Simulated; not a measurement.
## Run report: Al$_{2}$O$_{3}$, single-point calculation

Al$_{2}$O$_{3}$ (C2, 5 atoms in the cell), computed with DFT LDA+D3(BJ), scalar-relativistic, plane waves, PAW, no spin polarisation.

The structure derives from a Materials Project entry. Figures and captions count atoms from 1; the log counts them from 0 in places.

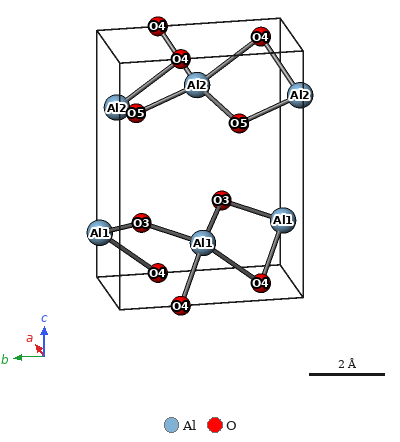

Figure 1. The structure (ball-and-stick view of the cell 2 times as large as that of the calculation, set on its symmetry axes, seen at an oblique angle; atoms are numbered from 1 in the order of the input).

Input
```yaml
crystal:
  lattice:
    - [2.897015511, 0.0, 0.0]
    - [-1.4485077555, 2.5088890277, 0.0]
    - [0.0, 0.0, 6.9394464647]
  atoms:
    - { symbol: Al, position: [-0.1268749161, 0.0, 0.1965910813] }
    - { symbol: Al, position: [0.1268749161, 0.0, 0.8034089187] }
    - { symbol: O, position: [0.2160086295, 0.6666666667, 0.2931479119] }
    - { symbol: O, position: [0.6666666667, 0.3333333333, 0.0] }
    - { symbol: O, position: [0.4506580371, 0.6666666667, 0.7068520881] }
basis:
  ecutwfc: 520.0
kpoints:
  mp_grid: { grid: [9, 9, 4] }
hamiltonian:
  xc: lda
  pseudopotentials: { kind: paw }
  dispersion: d3bj
scf:
  occupations: { method: gaussian, width: 0.05 }
output:
  forces: true
  stress: true
  eigenvalues: true
  write_density: true
  write_potential: true
  elf: true
  volumetric_format: npy
```

Run as:
```bash
dft run input.yaml --threads 1 --pin off --max-ram 2048MiB --backend cpu --events-out ev --progress --plain --runs-dir out
```

Log
```
Warning: the engine holds no damping parameters fitted to this dispersion correction and functional, so the run takes those fitted to pbe (hamiltonian.dispersion, under Limitations)
Engine: dft, aarch64-unknown-linux-gnu
Pseudopotentials: kind: paw
Pseudopotential: Al, paw, valence charge 3, recommended cutoff 420 eV (normal), Al.paw
Pseudopotential: O, paw, valence charge 6, recommended cutoff 420 eV (normal), O.paw
Functional definition: SPW92
  exchange = slater_x
  correlation = pw_c
Crystal: 5 atoms, lattice volume = 50.438 Å³
Basis set: ecut = 520 eV, 1369 PW (Γ)
Bands: 17, of which v1, the nominal top of the filled ones, is band 12 counted from 1 (11 counted from 0)
Symmetry: 2 space group operations
Space group: C2 (ITA 5), of the structure as read, at distance tolerance 3.7e-5 Å
k-points: 95 of 324 (time reversal used)
Non-local potential: Al, projectors of the file, l = 0: 2, l = 1: 2, l = 2: 1
Non-local potential: O, projectors of the file, l = 0: 2, l = 1: 2, l = 2: 1
PAW form: soft (Blöchl's): semilocal exchange-correlation on the pseudo side does not see the compensation charge
PAW frozen core: Al, regenerated for the run's functional, and the local potential with it (the file was generated under x = pbe(κ = 0.804, μ = 0.2195149727645171), c = pbe(β = 0.06672455060314922))
PAW frozen core: O, regenerated for the run's functional, and the local potential with it (the file was generated under x = pbe(κ = 0.804, μ = 0.2195149727645171), c = pbe(β = 0.06672455060314922))
PAW one-centre angular grid: Al, 110 points (default); XC on 64 Gauss nodes
PAW one-centre angular grid: O, 110 points (default); XC on 64 Gauss nodes
Initial density: superposition of atomic densities (neutral atoms: chi_scale 0, normalization atom), corrected by the library's trained network
Initial wavefunctions: pseudopotential atomic-orbital guess
Functional: x = slater, c = lda
SCF iter   1: F=—  HF=-2699.533240 eV  |F-HF|=—  |Δ(HF+E_count)|=         —  Δρ=1.47e-2  dr2=9.65e-2  ethr=1.77e-3  ⟨swp⟩=6.2  Hψ=9829  notcnv=0
preconditioner: auto → none  [insulator: Δε(μ)=3.919 eV  Ē_g=15.791 eV  σ=0.050 eV  W_gap=1.00  n_scr=4 (ndim 8)  ℏωp=25.6 eV  f_vac=0.060  D(μ)=0.00/eV (n_scr^D=0)  ε∞_Penn≈3.6]
SCF iter   2: F=—  HF=-2699.509797 eV  |F-HF|=—  |Δ(HF+E_count)|=   2.34e-2  Δρ=7.63e-3  dr2=1.53e-2  ethr=4.02e-4  ⟨swp⟩=2.6  Hψ=3778  notcnv=0  defer=95
SCF iter   3: F=—  HF=-2699.504790 eV  |F-HF|=—  |Δ(HF+E_count)|=   5.01e-3  Δρ=1.81e-3  dr2=6.67e-4  ethr=6.37e-5  ⟨swp⟩=2.0  Hψ=2826  notcnv=0  defer=95
SCF iter   4: F=—  HF=-2699.504618 eV  |F-HF|=—  |Δ(HF+E_count)|=   1.72e-4  Δρ=1.01e-3  dr2=4.22e-4  ethr=2.78e-6  ⟨swp⟩=2.0  Hψ=2394  notcnv=0  defer=95
SCF iter   5: F=—  HF=-2699.504513 eV  |F-HF|=—  |Δ(HF+E_count)|=   1.04e-4  Δρ=1.25e-4  dr2=7.23e-6  ethr=1.76e-6  ⟨swp⟩=2.4  Hψ=2342  notcnv=0  defer=95
SCF iter   6: F=—  HF=-2699.504512 eV  |F-HF|=—  |Δ(HF+E_count)|=   1.65e-6  Δρ=4.53e-5  dr2=4.74e-7  ethr=3.01e-8  ⟨swp⟩=2.1  Hψ=2359  notcnv=0  defer=95
SCF iter   7: F=-2699.504511 eV  HF=-2699.504512 eV  |F-HF|=2.51e-8  |Δ(HF+E_count)|=   2.12e-9  Δρ=1.16e-5  dr2=3.42e-8  ethr=4.17e-10  ⟨swp⟩=14.0  Hψ=12853  notcnv=0
SCF 1 converged in 7 iterations: F = -2699.504511 eV  dr2 = 3.42e-8
  greatest PAW one-centre occupation: 0.856 electrons in one spin orbital (limit 2), on the O atom at site 4 (counted from 0), in its partial waves of l = 0
```

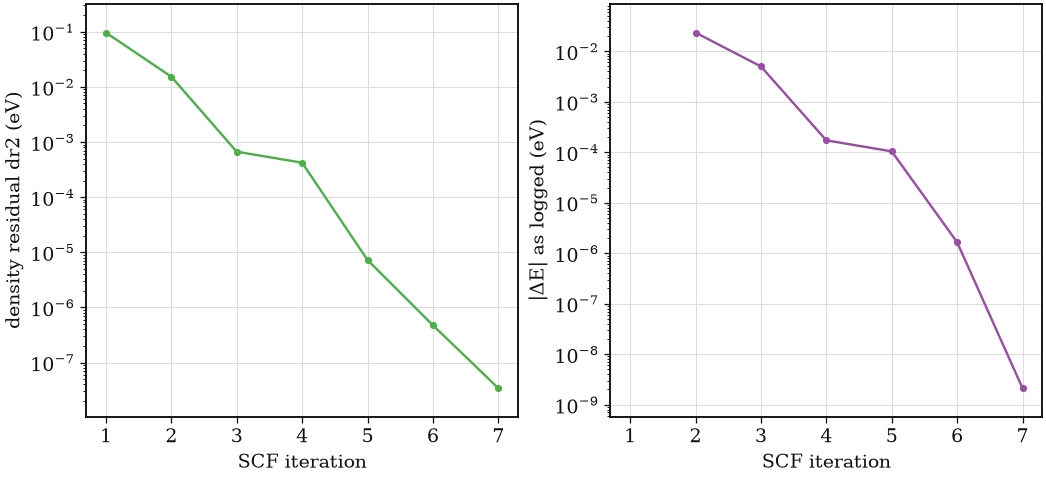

Figure 2. Convergence of the self-consistent field: density residual dr2 and size of the energy change against the SCF iteration. The residual falls at every step.

```
SCF converged after 7 iterations
Free energy (F): -2699.504511 eV
Harris-Foulkes:  -2699.504512 eV  (|F-HF|=2.51e-8)
Internal energy: -2699.504511 eV  (E = F + TS)
E sigma→0 (E₀):  -2699.504511 eV
Fermi energy:    7.430264 eV
--- Per-component energies (eV) ---
  E_band       = -26.919432
  E_kinetic    = 582.715909
  E_local      = -1252.837565  (includes V_loc(G=0)·N_el)
  E_nonlocal   = 170.396203
  E_hartree    = 468.353944
  E_xc         = -300.144051
  E_vxc        = -343.490928  (∫ρ·V_xc dr)
  E_paw        = -1329.820070  (= ΣΔE_a)
  E_vpaw       = -120.414959  (= ΣTr[D̂ρ^β])
  E_aug_tail   = 0.002280  (compensation charges beyond the density's cutoff)
  E_ewald      = -1037.575412
  E_disp       = -0.997947  (pairwise vdW)
  E_core_change = 0.402198  (= ΣΔE_core)
  E_smearing   = -0.000000  (= −TS)
  E_closure    = 0.000000  (closes the sum)
  Σ components = -2699.504511   (vs F -2699.504511, Δ=0.00e0)
--- Forces (eV/Å), atoms counted from 1 ---
  atom   1  Al     0.03393230    -0.08141019     0.69534586
  atom   2  Al    -0.03393230    -0.08141019    -0.69534586
  atom   3  O      0.07962232     0.17309257    -0.38430562
  atom   4  O     -0.00000000    -0.18337406     0.00000000
  atom   5  O     -0.07962232     0.17309257     0.38430562
  max |Σ_I F_I| component: 9.28e-6 eV/Å
--- Stress (GPa, compression-positive) ---
      -10.889675       0.000000       2.710789
        0.000000     -13.916087       0.000000
        2.710789       0.000000      -0.349838
  P = ⅓ Tr σ = -8.3852 GPa (-83.852 kbar)
--- Band table (eV; the first three rows and the last of 95) ---
  k-point 0: bands = ["-13.6656", "-12.2768", "-11.2337", "0.0461", "2.4368", "3.3011", "3.4059", "3.7716", "3.7886", "4.2743", "4.2873", "5.3364", "9.4481", "12.5276", "13.2111", "17.3649", "18.2298"]
  k-point 1: bands = ["-13.6478", "-12.3421", "-11.1781", "-0.1151", "2.8558", "3.3076", "3.4045", "3.7736", "3.7817", "4.2701", "4.2945", "4.9417", "9.7368", "12.2811", "13.2140", "17.3517", "18.6422"]
  k-point 2: bands = ["-13.6290", "-12.4035", "-11.1274", "-0.2517", "3.3147", "3.3738", "3.4747", "3.7608", "3.8109", "4.2448", "4.3282", "4.3384", "10.0570", "11.9947", "13.2172", "17.3410", "19.0517"]
  k-point 94: bands = ["-12.2377", "-11.3465", "-10.8991", "-0.2831", "-0.2066", "0.7445", "1.7960", "2.1278", "2.8389", "3.1447", "4.1974", "5.1997", "13.2353", "14.3151", "15.1036", "15.9151", "17.0821"]
```

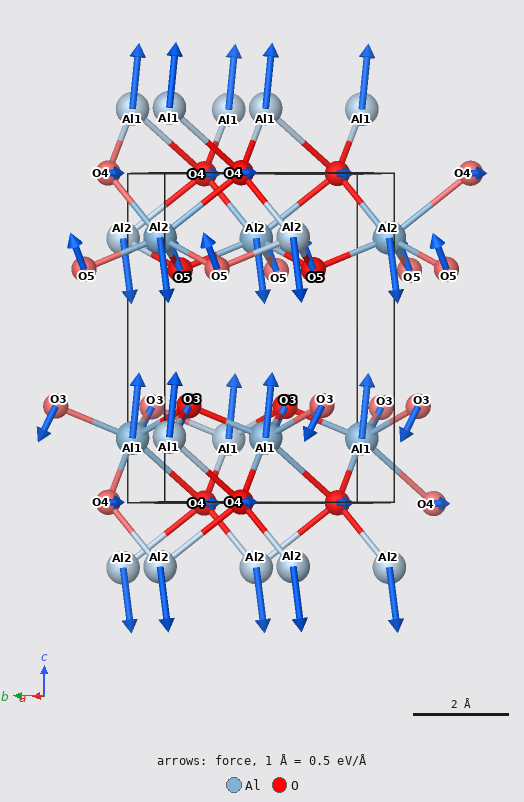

Figure 3. Forces on the atoms as blue arrows (ball-and-stick view of the cell 2 times as large as that of the calculation, set on its symmetry axes, seen at an oblique angle; neighbours outside the cell are drawn fainter; atoms are numbered from 1 in the order of the input). The largest act on Al1, Al2 (0.70 eV/Å); O3, O5 (0.43 eV/Å). The geometry is not a stationary point of this energy.

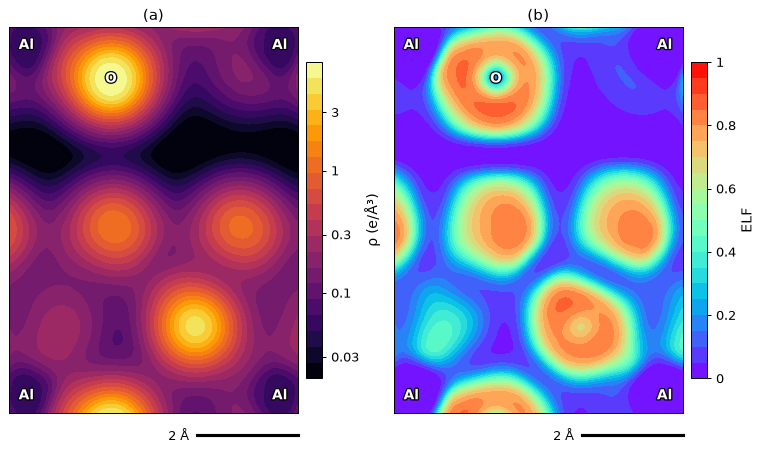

Figure 4. (a) valence charge density (pseudo); (b) ELF on the (100) plane of the conventional cell. Atoms in the plane: Al and O. Al–O (1.80 Å): ρ is about 0.74 e/Å³ halfway; the ELF is about 0.80 at the midpoint. Al–O (1.80 Å): the density is about 0.74 e/Å³ at the midpoint; the ELF is about 0.80 at the midpoint. Away from the nuclei the density in this plane falls to 0.01 e/Å³ at its lowest. In a PAW calculation such maps are meaningful between the atoms, not at the nuclei.

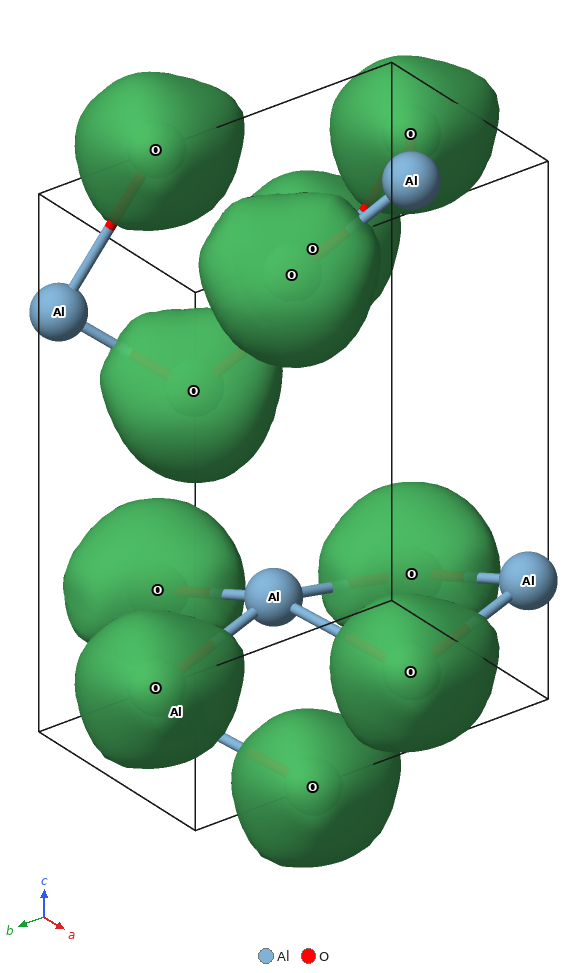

Figure 5. Isosurface of the electron localisation function at 0.65 (green), seen at an oblique angle. Only the valence region is drawn (cores and ρ < 0.01 e/Å³ removed). Sticks mark near contacts. The outline is the cell set on symmetry axes. Values along the shortest contacts: Al–O (1.78 Å): the ELF is about 0.80 at the midpoint. Al–O (1.82 Å): the ELF is about 0.85 at the midpoint.

Summary

```tsv
quantity	value
outcome	converged
space group (tolerance 0.01 Å)	C2 (5)
electrons treated	24
free energy	−2699.5045 eV
Fermi energy	7.430 eV
gap on the k-point mesh	4.04 eV
pressure	−8.39 GPa
largest force (length of the vector)	0.701 eV/Å
hardware	1 thread of Arm Neoverse N1, 98 GiB of memory available, shared host
wall time	26 s
peak memory	0.38 GiB
```

Notes

Notes on the run: the dispersion correction has no parameters fitted for this combination and takes those fitted for PBE.
